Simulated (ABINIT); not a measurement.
# The band structure of MgO

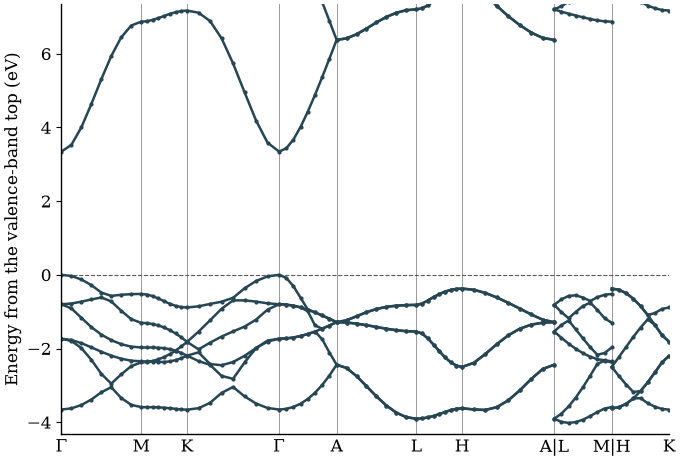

MgO in the hexagonal space group P6₃/mmc, a = 3.486 Å and c = 4.178 Å. The plot shows bands taken from a PBEsol calculation by ABINIT (a plane-wave cutoff of 1034 eV). Dots are the computed points. Zero is the top of the valence band.

Both band edges lie at Γ on this path. The gap is 3.34 eV and direct on this path, to within 0.01 eV. The top valence bands (6 of them) reach down to −4.0 eV. PBEsol as a rule gives too small a gap, so the measured one is probably larger. MgO normally takes another structure (Fm3̄m).

| point | highest filled (eV) | lowest empty (eV) | difference (eV) |
| --- | --- | --- | --- |
| Γ | 0.00 | 3.34 | 3.34 |
| M | −0.52 | 6.87 | 7.39 |
| K | −0.89 | 7.17 | 8.06 |
| A | −1.28 | 6.38 | 7.66 |
| L | −0.82 | 7.20 | 8.02 |
| H | −0.37 | 8.03 | 8.40 |

Some of these levels lie outside the frame of the plot.

Wall times in the study that this comes from, which may hold more runs than are used here (ABINIT, PBEsol, MgO, 4 atoms, cutoff 38 Ha), all on 4 MPI ranks of Arm Neoverse V2, shared host:

| run | k-mesh | wall time |
| --- | --- | --- |
| SCF | 6×6×6 | 18 s |
| bands | – | 20 s |

Each time is that of one step. Some steps read the files of earlier runs, which need not all be listed here.
